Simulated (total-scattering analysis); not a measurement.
# A liquid mixture of trimethyl phosphate and ethylene glycol: structure factor

788 atoms of a liquid mixture of trimethyl phosphate and ethylene glycol at 300 K were simulated by classical molecular dynamics, MMFF94 bonds, angles, torsions, charges and radii (Halgren, J. Comput. Chem. 17, 490 (1996)) in harmonic and 12-6 forms. The density is 1.20 g/cm³, the mean pressure 0.1 GPa at fixed volume. All curves are averages over 8.0 ps.

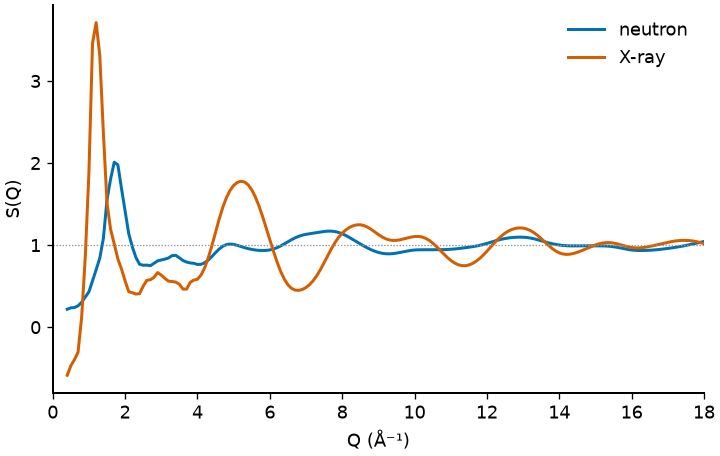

The X-ray curve is highest at Q = 1.17 Å⁻¹ (S ≈ 3.8), the neutron curve at 1.74 Å⁻¹ (S ≈ 2.0). The two differ because they weigh the pairs of atoms differently: P–O counts for 17 % with X-rays (at Q = 0, by the numbers of electrons) and 2 % with neutrons, H–H for 2 % and 31 %. For neutrons all hydrogen is taken as deuterium. A peak at 1.17 Å⁻¹, the first clear one of the X-ray curve, means a repeat length of 2π/1.17 = 5.37 Å. S(Q) may fall below zero in this (Faber–Ziman) form, because a smooth part from the difference between the atoms, ⟨f²⟩ − ⟨f⟩², is taken off first.

The run (LAMMPS, dynamics of 48300 steps in all, P11H105C35O46, 788 atoms) took 2.1 min on 1 thread of Arm Neoverse V2, shared host.

[The MMFF94 radii named for the starting cell were scaled by 0.96; in molecules described by MMFF94, hydrogen bound to N, O or S took a small fixed 12-6 site in their place.]
